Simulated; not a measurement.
# Electron–phonon coupling of Ac on finer and finer meshes

Ac (space group Fm3̄m, No. 225); a = 5.311 Å. Computed with PBEsol. λ is the coupling constant of electrons and phonons, and the mesh of the coupling is the one on which the scattering of electrons was summed.

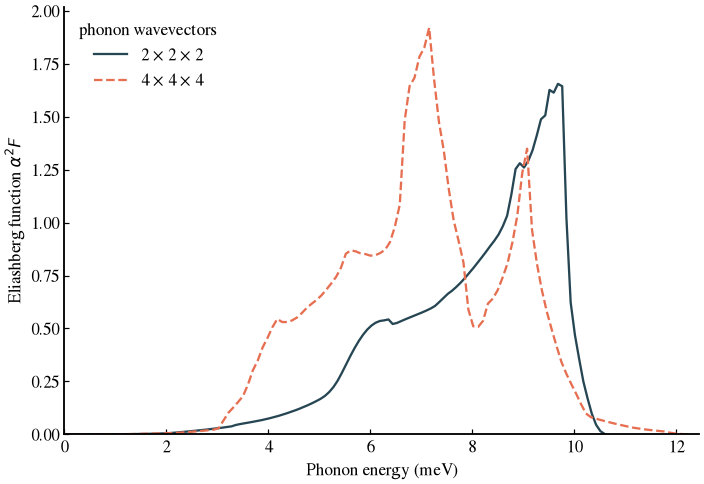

| phonon wavevectors | k-points | mesh of the coupling | λ | resistivity at 300 K (μΩ cm) |
| --- | --- | --- | --- | --- |
| 2 × 2 × 2 | 6 × 6 × 6 | 8 × 8 × 8 | 1.088 | 29.1 |
| 4 × 4 × 4 | 12 × 12 × 12 | 16 × 16 × 16 | 1.695 | 42.4 |

From the coarser to the finer set of meshes λ goes from 1.088 to 1.695, a change of 55.8 %. The meshes of electrons and phonons grow together, so the change belongs to both. Halving the mesh of the coupling within the last run changes λ by 10 %, so it is settled no better than that. How far the last value still is from that of endlessly fine meshes can't be read off these runs.

Spin–orbit coupling is left out; with Ac in the crystal it can change these values noticeably.

What the underlying runs cost (DFPT phonons and electron-phonon coupling, PBEsol, Ac, 1 atom, cutoff 590 eV), all on 4 threads of Arm Neoverse V1, shared host:

| k-mesh | q-mesh | dense mesh | wall time |
| --- | --- | --- | --- |
| 6×6×6 | 2×2×2 | 8×8×8 | 14 s |
| 12×12×12 | 4×4×4 | 16×16×16 | 7.3 min |
